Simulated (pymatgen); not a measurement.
# Which structure gives this powder pattern?

A compound of calcium and fluorine in the ratio 1 : 2, with a density of 3.18 g/cm³, gives this powder pattern with Ag Kα radiation (0.5609 Å). What is its structure?

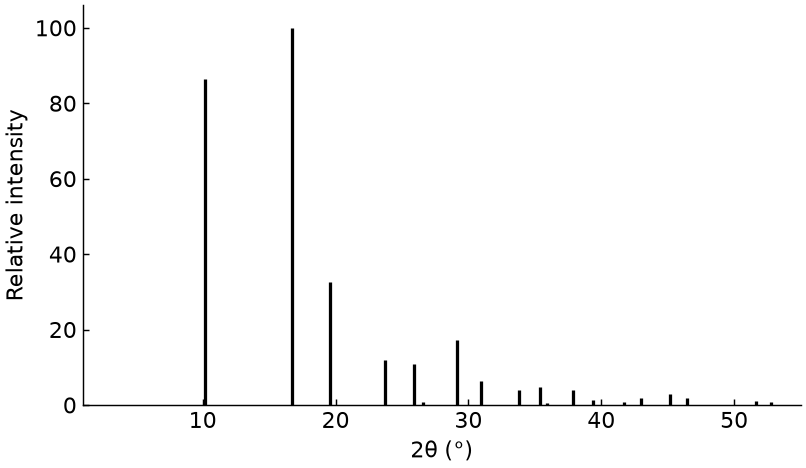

## Solution

1. With Ag Kα radiation (0.5609 Å) the first seven lines stand at 2θ = 10.20°, 16.70°, 19.61°, 23.70°, 25.86°, 29.14° and 30.95°. Their sin² θ stand to each other as 3, 8, 11, 16, 19, 24 and 27, sums of three squares. Only lines with all indices odd or all even occur, so the lattice is face-centred cubic, with a = 5.462 Å.
2. A formula unit weighs 78.1 g/mol. With the density of 3.18 g/cm³ the cell holds ρa³N_A/M = 4.00 of them, so four.
3. The four calcium atoms take the points of the face-centred lattice. Eight fluorine atoms fit where a cubic cell has eight equal places of high symmetry, at the quarters of its diagonals.

CaF₂ has the fluorite structure, space group Fm3̄m, a = 5.462 Å. Each fluorine atom has four calcium neighbours at √3a/4 = 2.37 Å. (The pattern is a simulation.)

Measured cost: 1.4 s on 1 thread of Arm Neoverse V2, shared host (pymatgen, X-ray powder pattern, CaF2).
